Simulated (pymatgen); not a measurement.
# CsFe₂As₂ seen with X-rays and with neutrons

CsFe₂As₂ in the tetragonal space group I4/mmm, a = 3.672 Å and c = 16.013 Å (computed by DFT). The two patterns below are simulations from the same structure, for Cu Kα radiation (1.5418 Å) and neutrons of 1.622 Å (without magnetic scattering). The axis Q = 4π sin θ/λ doesn’t depend on the wavelength, so lines of the same planes stand at the same place.

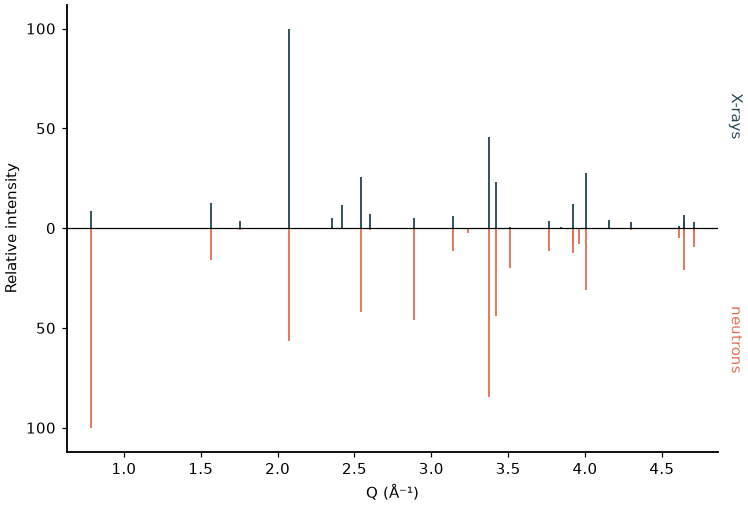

In the range that both cover, (103) (d = 3.025 Å) is the strongest line with X-rays and (002) (d = 8.006 Å) with neutrons. (002) goes from 8 % with X-rays to 100 % with neutrons. (103) goes from 100 % with X-rays to 56 % with neutrons. X-rays scatter from electrons, so Cs with 55 of them outweighs Fe with 26, and the atoms' scattering falls off towards high Q. Neutrons scatter from nuclei, without such a fall-off, and with scattering lengths that have nothing to do with the number of electrons: 5.4 fm for Cs, 6.6 fm for As and 9.4 fm for Fe. The X-ray pattern was computed with the atoms at rest, the neutron pattern with B factors of 0.6 to 0.8 Å². Both patterns are scaled to their strongest line in the range shown, and some weak lines are left out.

What the underlying runs cost (pymatgen, CsFe2As2), all on 1 thread of Arm Neoverse V1, shared host:

| run | wall time |
| --- | --- |
| X-ray powder pattern | 1.7 s |
| neutron powder pattern | 1.5 s |
